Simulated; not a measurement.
**BN: density, localisation and related maps**

```
B N
1.0
    -1.24123    2.14987    0.00000
     2.48246    0.00000    0.00000
     0.00000    0.00000   -8.94470
B N
3 3
Direct
  0.33333 0.66667 0.66663
  0.66667 0.33333 0.33329
  0.00000 0.00000 0.99996
  0.00000 0.00000 0.66761
  0.33333 0.66667 0.33427
  0.66667 0.33333 0.00094
```

Space group R3m; a structure from a database of computed crystals, not necessarily the ambient phase.

All numbers below come from DFT LDA+D3(BJ), scalar-relativistic, plane waves, PAW.

In a PAW calculation such maps are meaningful between the atoms, not at the nuclei.

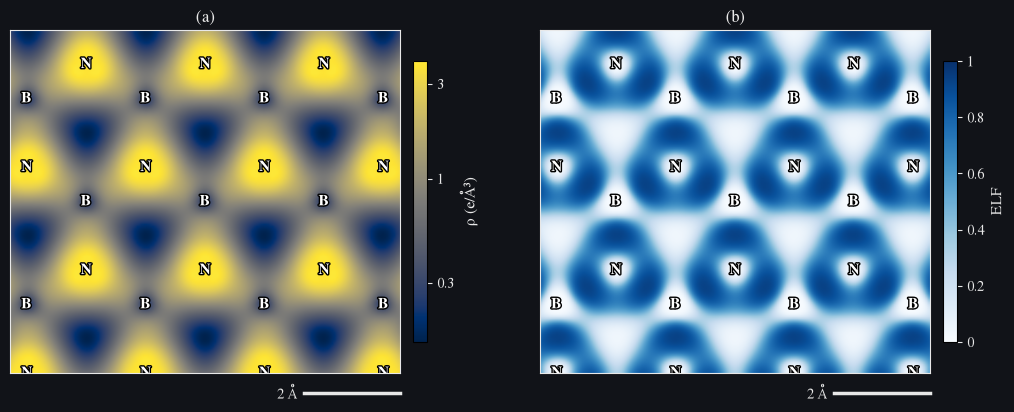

Figure 1. (a) valence electron density; (b) ELF on the (001) plane of the conventional cell.

### Describe what can be read from this map.

- The plane passes through B and N nuclei.
- B–N (1.43 Å): the density is about 1.9 e/Å³ at the midpoint; the ELF peaks at about 0.95 between the atoms (a polar covalent bond).
- Between the atoms the lowest density in this plane is 0.15 e/Å³.

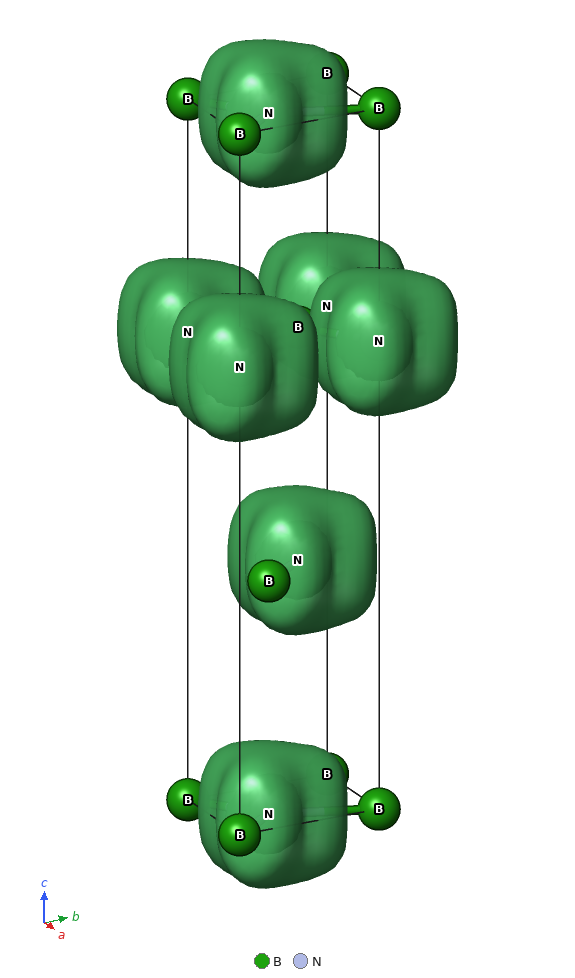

Figure 2. Isosurface of the electron localisation function at 0.7 (green), seen slightly off an axis. Core shells and regions of very low density are left out. Sticks mark near contacts.

### Describe the localisation domains.

The surface consists of three regions on N in which the atom's valence shell and bonds are merged, counted in one cell of 6 atoms. Any copies at cell faces, edges or corners count once.

### Does the calculation give a band gap?

It is gapped, with a Kohn–Sham gap of 3.8 eV on the k-point mesh (the band edges may lie off the mesh, which would make the gap smaller).

The LDA+D3(BJ) single point behind this (2 atoms in its input) took 6.8 s (wall time) on one thread of AMD EPYC 7R43 (Zen 3), with a peak memory of 0.38 GiB. Launch command: `dft run input.yaml --threads 1 --pin off --max-ram 2048MiB --backend cpu --events-out ev --progress --plain --runs-dir out`. The host was shared, and the program was a development build.
